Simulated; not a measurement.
## CH5NOZn: molecular dynamics

System: CH5NOZn, SMILES [NH2][Zn][CH2]O.
Method: RKS BLYP/6-31G*.

The geometry comes from this level: PBE0-D4/def2-TZVP.

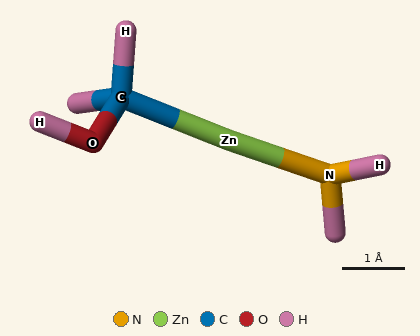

**Figure 1.** The input geometry (stick view, seen at a tilt). Sticks mark near contacts. Bond lengths as drawn: C–H 1.10 Å, C–O 1.43 Å, C–Zn 1.95 Å, H–N 1.01 Å, H–O 0.96 Å and N–Zn 1.82 Å.

Input file:
```yaml
crystal:
  periodic: [false, false, false]
  atoms:
    - {symbol: N, position_ang: [-0.756682, 2.354569, 0.291852]}
    - {symbol: Zn, position_ang: [-0.144038, 0.644148, 0.178358]}
    - {symbol: C, position_ang: [0.578427, -1.164694, 0.174848]}
    - {symbol: O, position_ang: [0.100199, -1.833316, -0.990523]}
    - {symbol: H, position_ang: [-1.742347, 2.508194, 0.448483]}
    - {symbol: H, position_ang: [-0.436074, 3.031348, -0.385515]}
    - {symbol: H, position_ang: [1.676650, -1.124995, 0.189488]}
    - {symbol: H, position_ang: [0.269763, -1.688743, 1.090263]}
    - {symbol: H, position_ang: [0.454111, -2.726521, -0.997265]}
basis:
  gaussian: {orbitals: "6-31G*"}
hamiltonian: {xc: {name: BLYP}}
md: {timestep: 1 fs, n_steps: 20, ensemble: nvt_nose_hoover, temperature: 1500, initial_velocities: maxwell_boltzmann, seed: 31}
```

Launched with:
```bash
dft run in.yaml --threads 4 --pin off --events-out ev --progress --plain --max-ram 10444MiB
```

Output:
```
Functional definition: BLYP
  name "BLYP"
  cite "Becke, Phys. Rev. A 38, 3098 (1988) doi:10.1103/PhysRevA.38.3098"
  cite "Lee, Yang & Parr, Phys. Rev. B 37, 785 (1988) doi:10.1103/PhysRevB.37.785"
  parameter beta = 0.0042
  parameter a = 0.04918
  parameter b = 0.132
  parameter c = 0.2533
  parameter d = 0.349
  exchange = b88_x(beta = beta)
  correlation = lyp_c(a = a, b = b, c = c, d = d)
1092 factors; their error is unknown
mean field evaluation 1: about -53046.5079 eV, gradient 1.1e2 eV
mean field evaluation 2: about -52920.8379 eV, gradient 2.3e2 eV
mean field evaluation 4: about -53065.5828 eV, gradient 2.0e1 eV
mean field evaluation 8: about -53066.3298 eV, gradient 5.0e-1 eV
mean field evaluation 16: about -53066.2917 eV, gradient 8.6e-5 eV
mean field -53066.29167418 eV, -1950.1502494016 hartree, gradient 9.4e-6 eV, S^2 0.000000; 0 other end points of the search recorded, 0 dependent functions left out
the calculation of the forces begins
reference -53066.29200968 eV, -1950.1502617310 hartree; 28, 28 occupied and 63, 63 virtual orbitals, 1092 factors
md step     0: t =     0.00 fs  T =  1500.0 K  F+E_penalty+E_count = -53066.29167418 eV  E_kin = 1.357230 eV  conserved = -53064.93444419 eV  (29 SCF iters)
these checks for a lower state are left out or cut short: starts, cluster_reference, orbital_swaps, neighbouring_geometries, increment
1092 factors; their error is unknown
mean field -53066.10395337 eV, -1950.1433507891 hartree, gradient 2.2e-5 eV, S^2 0.000000; 0 other end points of the search recorded, 0 dependent functions left out
[... from here on the field's lines of each further geometry are left out, up to the last ...]
md step     1: t =     1.00 fs  T =  1313.9 K  F+E_penalty+E_count = -53066.10395337 eV  E_kin = 1.188823 eV  conserved = -53064.91513395 eV  (30 SCF iters)
md step     2: t =     2.00 fs  T =  1134.8 K  F+E_penalty+E_count = -53065.92533422 eV  E_kin = 1.026809 eV  conserved = -53064.89855882 eV  (31 SCF iters)
md step     3: t =     3.00 fs  T =  1172.7 K  F+E_penalty+E_count = -53065.97772563 eV  E_kin = 1.061091 eV  conserved = -53064.91674452 eV  (30 SCF iters)
md step     4: t =     4.00 fs  T =  1220.4 K  F+E_penalty+E_count = -53066.03043312 eV  E_kin = 1.104238 eV  conserved = -53064.92643112 eV  (31 SCF iters)
md step     5: t =     5.00 fs  T =  1111.5 K  F+E_penalty+E_count = -53065.92255915 eV  E_kin = 1.005663 eV  conserved = -53064.91729692 eV  (31 SCF iters)
md step     6: t =     6.00 fs  T =   943.1 K  F+E_penalty+E_count = -53065.76084026 eV  E_kin = 0.853356 eV  conserved = -53064.90807841 eV  (31 SCF iters)
md step     7: t =     7.00 fs  T =   858.3 K  F+E_penalty+E_count = -53065.68112272 eV  E_kin = 0.776637 eV  conserved = -53064.90530861 eV  (31 SCF iters)
md step     8: t =     8.00 fs  T =   905.2 K  F+E_penalty+E_count = -53065.72711129 eV  E_kin = 0.819086 eV  conserved = -53064.90914056 eV  (30 SCF iters)
md step     9: t =     9.00 fs  T =  1018.9 K  F+E_penalty+E_count = -53065.83815221 eV  E_kin = 0.921877 eV  conserved = -53064.91777877 eV  (31 SCF iters)
md step    10: t =    10.00 fs  T =  1081.1 K  F+E_penalty+E_count = -53065.89530589 eV  E_kin = 0.978228 eV  conserved = -53064.91906556 eV  (31 SCF iters)
md step    11: t =    11.00 fs  T =  1079.9 K  F+E_penalty+E_count = -53065.88799915 eV  E_kin = 0.977102 eV  conserved = -53064.91343963 eV  (30 SCF iters)
md step    12: t =    12.00 fs  T =  1068.2 K  F+E_penalty+E_count = -53065.88379596 eV  E_kin = 0.966522 eV  conserved = -53064.92042255 eV  (31 SCF iters)
md step    13: t =    13.00 fs  T =   992.6 K  F+E_penalty+E_count = -53065.81324115 eV  E_kin = 0.898165 eV  conserved = -53064.91886159 eV  (31 SCF iters)
md step    14: t =    14.00 fs  T =   881.3 K  F+E_penalty+E_count = -53065.70207390 eV  E_kin = 0.797439 eV  conserved = -53064.90905738 eV  (31 SCF iters)
md step    15: t =    15.00 fs  T =   847.1 K  F+E_penalty+E_count = -53065.67279785 eV  E_kin = 0.766451 eV  conserved = -53064.91142244 eV  (30 SCF iters)
md step    16: t =    16.00 fs  T =   879.0 K  F+E_penalty+E_count = -53065.70313845 eV  E_kin = 0.795298 eV  conserved = -53064.91363575 eV  (31 SCF iters)
md step    17: t =    17.00 fs  T =   929.1 K  F+E_penalty+E_count = -53065.74818795 eV  E_kin = 0.840697 eV  conserved = -53064.91411030 eV  (30 SCF iters)
md step    18: t =    18.00 fs  T =   962.3 K  F+E_penalty+E_count = -53065.78191694 eV  E_kin = 0.870713 eV  conserved = -53064.91875118 eV  (30 SCF iters)
md step    19: t =    19.00 fs  T =   920.0 K  F+E_penalty+E_count = -53065.74173167 eV  E_kin = 0.832414 eV  conserved = -53064.91785241 eV  (30 SCF iters)
the calculation of the forces begins
reference -53065.66194795 eV, -1950.1271073896 hartree; 28, 28 occupied and 63, 63 virtual orbitals, 1092 factors
1092 factors; their error is unknown
mean field evaluation 192: about -53065.6616 eV, gradient 1.3e-2 eV
mean field -53065.66160681 eV, -1950.1270948531 hartree, gradient 2.4e-5 eV, S^2 0.000000; 1 other end points of the search recorded, 0 dependent functions left out
the calculation of the forces begins
reference -53065.66194795 eV, -1950.1271073896 hartree; 28, 28 occupied and 63, 63 virtual orbitals, 1092 factors
md step    20: t =    20.00 fs  T =   846.4 K  F+E_penalty+E_count = -53065.66160681 eV  E_kin = 0.765805 eV  conserved = -53064.90532618 eV  (30 SCF iters)
```

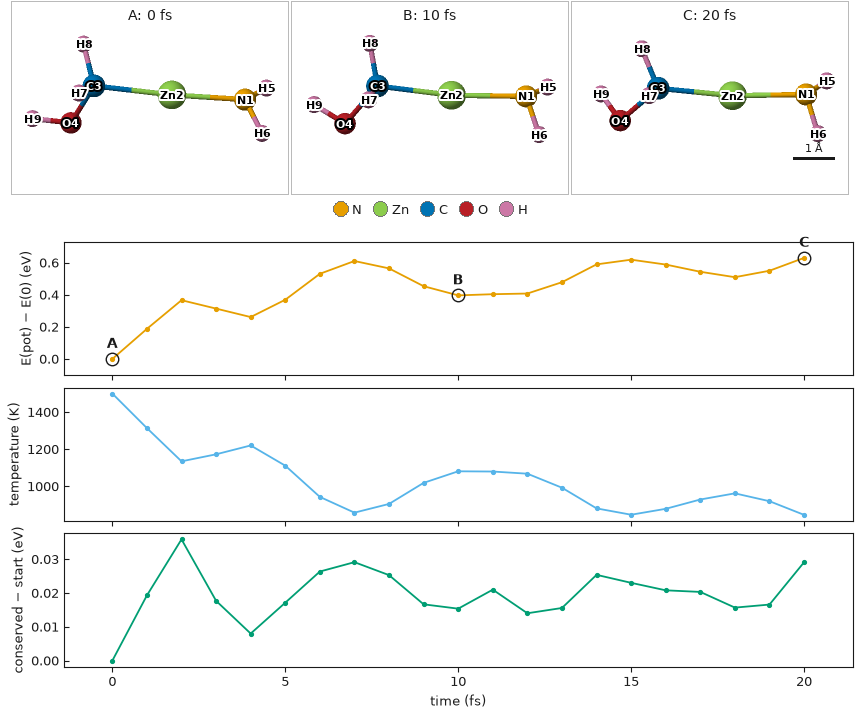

**Figure 2.** Frames of the molecular dynamics (ball-and-stick, seen at a tilt) above the curves, on which the letters mark them. The trajectory kept here has 21 frames over 20 fs. The temperature starts at 1500 K, ranges from 846 to 1500 K and averages 953 K over the second half. The potential energy ends 0.630 eV above its first value. The conserved quantity stays within 0.036 eV. After an unweighted best fit of the last frame on the first, the root-mean-square displacement is 0.27 Å, and H9 has moved furthest (0.46 Å).

```
Total energy: -53065.66194795 eV, -1950.1271073896 hartree
Atom 0 at    -0.542850     2.458602     0.486521 Å, force     1.528465    -1.408404    -0.719763 eV/Å
Atom 1 at    -0.235845     0.641332     0.133595 Å, force    -0.371087     1.370707     0.259441 eV/Å
Atom 2 at     0.565179    -1.039173     0.102563 Å, force     2.964491    -0.743505    -1.040934 eV/Å
Atom 3 at     0.287750    -2.031904    -0.964222 Å, force     1.205199     3.354306    -1.542480 eV/Å
Atom 4 at    -1.502004     2.584356     0.718766 Å, force    -1.487338     0.558318     0.340275 eV/Å
Atom 5 at    -0.361495     2.975848    -0.385214 Å, force    -0.137956     0.295645     0.103828 eV/Å
Atom 6 at     1.781473    -0.780459     0.144416 Å, force    -2.311272    -0.541165    -0.428707 eV/Å
Atom 7 at     0.478911    -1.640504     0.978739 Å, force    -0.269316    -0.093156     1.625129 eV/Å
Atom 8 at    -0.010426    -2.746632    -0.469090 Å, force    -1.121184    -2.792747     1.403211 eV/Å
Dipole moment:    -0.256086    -0.117073     0.147081 e Å
```

Trajectory as extended XYZ (Å, eV, eV/Å), 11 of the 21 frames kept, from step=0 to step=20:
```
9
Properties=species:S:1:pos:R:3:forces:R:3 step=0 time_fs=0.0 energy=-53066.29167 temperature=1500.0
N    -0.7567    2.3546    0.2919    0.4877  -0.6990   0.3262
Zn   -0.1440    0.6441    0.1784    0.0130  -0.1196  -0.0547
C     0.5784   -1.1647    0.1748   -0.1331   0.6948   0.2272
O     0.1002   -1.8333   -0.9905   -0.6855   0.6484  -0.6646
H    -1.7423    2.5082    0.4485   -0.6118   0.1123   0.1012
H    -0.4361    3.0313   -0.3855    0.1937   0.4352  -0.4134
H     1.6766   -1.1250    0.1895    0.4059   0.0182   0.0648
H     0.2698   -1.6887    1.0903   -0.0674  -0.1714   0.3679
H     0.4541   -2.7265   -0.9973    0.3975  -0.9190   0.0453
9
Properties=species:S:1:pos:R:3:forces:R:3 step=2 time_fs=2.0 energy=-53065.92533 temperature=1134.8
N    -0.7367    2.3653    0.3186    2.6037   0.3450  -1.2012
Zn   -0.1513    0.6410    0.1741   -0.2511   0.2219  -0.1658
C     0.5758   -1.1479    0.1742   -3.6235  -0.0573   0.7965
O     0.1236   -1.8544   -0.9960   -1.3002   2.4081  -0.4089
H    -1.6849    2.5502    0.4249   -2.7159   0.1742   0.6374
H    -0.4720    3.0616   -0.4250    0.2189  -0.7564   0.6130
H     1.5822   -1.0502    0.1144    3.8565   0.1506   0.2560
H     0.2734   -1.6250    1.1673    0.3528   0.0690  -0.8416
H     0.3789   -2.7474   -0.9394    0.8588  -2.5551   0.3144
9
Properties=species:S:1:pos:R:3:forces:R:3 step=4 time_fs=4.0 energy=-53066.03043 temperature=1220.4
N    -0.7106    2.3770    0.3424   -0.2160   1.2607  -1.2538
Zn   -0.1588    0.6380    0.1698   -0.5415   0.5574  -0.2542
C     0.5632   -1.1312    0.1760   -0.9765  -0.0393   0.4667
O     0.1441   -1.8707   -1.0023   -0.4806  -1.0259   0.3303
H    -1.7166    2.5963    0.4237   -0.0448  -0.5515   0.4965
H    -0.4989    3.0654   -0.4433    0.4409  -0.9929   0.8232
H     1.6164   -0.9711    0.0498    1.3240  -0.1491   0.6453
H     0.2899   -1.5596    1.2141    0.5256  -0.0669  -1.3050
H     0.3327   -2.8499   -0.8713   -0.0309   1.0076   0.0509
9
Properties=species:S:1:pos:R:3:forces:R:3 step=6 time_fs=6.0 energy=-53065.76084 temperature=943.1
N    -0.6848    2.3918    0.3629   -2.2772   0.8763  -0.4133
Zn   -0.1666    0.6353    0.1653   -0.7456   0.9214  -0.2702
C     0.5473   -1.1145    0.1790    2.0770   0.4506  -0.8992
O     0.1633   -1.8891   -1.0079   -0.2722  -2.4182   1.2404
H    -1.7536    2.6223    0.4418    1.8335  -0.9645   0.3698
H    -0.5090    3.0336   -0.4324    0.6925  -0.2797   0.0685
H     1.7029   -0.8979    0.0097   -1.5204  -0.6115   1.0316
H     0.3256   -1.4975    1.2134    0.3653  -0.5540  -0.7770
H     0.2877   -2.9205   -0.8014   -0.1528   2.5796  -0.3506
9
Properties=species:S:1:pos:R:3:forces:R:3 step=8 time_fs=8.0 energy=-53065.72711 temperature=905.2
N    -0.6650    2.4090    0.3823   -2.1123  -0.3507   0.5071
Zn   -0.1748    0.6332    0.1607   -0.8631   1.3182  -0.1838
C     0.5377   -1.0963    0.1791    3.0226   0.7148  -2.3590
O     0.1818   -1.9129   -1.0105   -0.3049  -1.2051   1.5602
H    -1.7254    2.6130    0.4742    1.5769  -0.7295   0.3193
H    -0.4928    2.9916   -0.4198    0.7928   0.5833  -0.8966
H     1.7365   -0.8473    0.0080   -2.1922  -0.7315   0.9391
H     0.3750   -1.4571    1.1847    0.0385  -1.1423   0.4109
H     0.2375   -2.8983   -0.7440    0.0417   1.5428  -0.2972
9
Properties=species:S:1:pos:R:3:forces:R:3 step=10 time_fs=10.0 energy=-53065.89531 temperature=1081.1
N    -0.6505    2.4253    0.4027    0.7041  -0.9570  -0.2679
Zn   -0.1835    0.6318    0.1559   -0.9613   1.6737  -0.0181
C     0.5375   -1.0760    0.1719    2.5235   0.2322  -2.3320
O     0.1997   -1.9392   -1.0096   -0.1414   2.5189   0.6677
H    -1.6424    2.5771    0.5191   -0.8611   0.0179   0.3851
H    -0.4476    2.9687   -0.4370    0.3606   0.3288  -0.2934
H     1.6891   -0.8240    0.0414   -1.4745  -0.5927   0.4806
H     0.4261   -1.4589    1.1693   -0.1973  -1.1726   0.6447
H     0.1884   -2.8243   -0.6952    0.0474  -2.0491   0.7334
9
Properties=species:S:1:pos:R:3:forces:R:3 step=12 time_fs=12.0 energy=-53065.88380 temperature=1068.2
N    -0.6340    2.4391    0.4223    3.0319  -1.0256  -1.4968
Zn   -0.1928    0.6315    0.1512   -1.0513   1.9198   0.1642
C     0.5450   -1.0552    0.1577   -0.1379  -1.3904  -0.5519
O     0.2172   -1.9601   -1.0069    0.1925   2.3086   0.6101
H    -1.5915    2.5414    0.5788   -2.5019   0.5600   0.3389
H    -0.3895    2.9578   -0.4641   -0.4033  -0.1964   0.9009
H     1.5906   -0.8224    0.0925    1.3791   0.0010  -0.2069
H     0.4698   -1.5036    1.1750   -0.3677  -0.4255  -0.4103
H     0.1403   -2.8180   -0.6208   -0.1413  -1.7514   0.6517
9
Properties=species:S:1:pos:R:3:forces:R:3 step=14 time_fs=14.0 energy=-53065.70207 temperature=881.3
N    -0.6102    2.4501    0.4382    0.5726  -1.1157  -0.8048
Zn   -0.2027    0.6322    0.1465   -1.0633   2.0078   0.2939
C     0.5519   -1.0389    0.1414   -2.4132  -2.8886   0.6530
O     0.2351   -1.9759   -1.0025   -0.0791  -0.8322   1.9650
H    -1.6228    2.5254    0.6491    0.3055   0.5001  -0.4481
H    -0.3459    2.9412   -0.4597   -0.8065  -0.0432   0.9476
H     1.5456   -0.8204    0.1367    3.7518   0.5339  -0.5370
H     0.4996   -1.5646    1.1663   -0.5043   0.3662  -1.0643
H     0.0885   -2.8718   -0.5258    0.2365   1.4717  -1.0054
9
Properties=species:S:1:pos:R:3:forces:R:3 step=16 time_fs=16.0 energy=-53065.70314 temperature=879.0
N    -0.5846    2.4579    0.4521   -1.3726  -1.7292   0.7694
Zn   -0.2132    0.6342    0.1420   -0.9274   1.9388   0.3591
C     0.5525   -1.0314    0.1271    0.6090  -2.6697   0.7467
O     0.2529   -1.9933   -0.9936   -0.2813  -1.3235   2.1444
H    -1.6466    2.5286    0.7033    2.0289   0.4309  -0.9495
H    -0.3316    2.9243   -0.4220   -0.6252   0.6574  -0.1560
H     1.6270   -0.8014    0.1611    0.6093  -0.0355  -0.5831
H     0.5104   -1.6127    1.1191   -0.5065   0.7207  -0.8161
H     0.0453   -2.8766   -0.4661    0.4659   2.0101  -1.5150
9
Properties=species:S:1:pos:R:3:forces:R:3 step=18 time_fs=18.0 energy=-53065.78192 temperature=962.3
N    -0.5624    2.4610    0.4678   -1.1544  -2.0490   1.2203
Zn   -0.2243    0.6372    0.1377   -0.6500   1.7174   0.3442
C     0.5547   -1.0324    0.1150    2.6793  -1.8122  -0.0575
O     0.2701   -2.0135   -0.9797    0.1337   0.6575   0.7428
H    -1.5981    2.5485    0.7231    1.4034   0.4072  -0.6810
H    -0.3408    2.9319   -0.3894   -0.2825   1.0297  -0.8688
H     1.7358   -0.7830    0.1633   -1.7638  -0.4342  -0.5559
H     0.5021   -1.6348    1.0427   -0.3869   0.4528   0.3085
H     0.0184   -2.8101   -0.4607    0.0212   0.0308  -0.4524
9
Properties=species:S:1:pos:R:3:forces:R:3 step=20 time_fs=20.0 energy=-53065.66161 temperature=846.4
N    -0.5429    2.4586    0.4865    1.5285  -1.4084  -0.7198
Zn   -0.2358    0.6413    0.1336   -0.3711   1.3707   0.2594
C     0.5652   -1.0392    0.1026    2.9645  -0.7435  -1.0409
O     0.2878   -2.0319   -0.9642    1.2052   3.3543  -1.5425
H    -1.5020    2.5844    0.7188   -1.4873   0.5583   0.3403
H    -0.3615    2.9758   -0.3852   -0.1380   0.2956   0.1038
H     1.7815   -0.7805    0.1444   -2.3113  -0.5412  -0.4287
H     0.4789   -1.6405    0.9787   -0.2693  -0.0932   1.6251
H    -0.0104   -2.7466   -0.4691   -1.1212  -2.7927   1.4032
```

Key numbers:

```tsv
quantity	value
outcome	finished
mean temperature over the second half	953 K
trajectory	20 steps, 20 fs
ensemble	nvt_nose_hoover
temperature in the input	1500 K
time step	1 fs
potential energy (last step)	−53065.6619 eV
SCF solution under orbital rotations (last step)	stable
largest force (length of the vector) (last step)	3.884 eV/Å
dipole moment (last step)	1.53 D
hardware	4 threads of Arm Neoverse V2, 23 GiB of memory available, shared host
wall time	18 s (CPU time 66 s)
peak memory	0.14 GiB
```

So short a trajectory is not equilibrated. The temperature stays far from the 1500 K of the thermostat over the second half: the run isn't equilibrated.
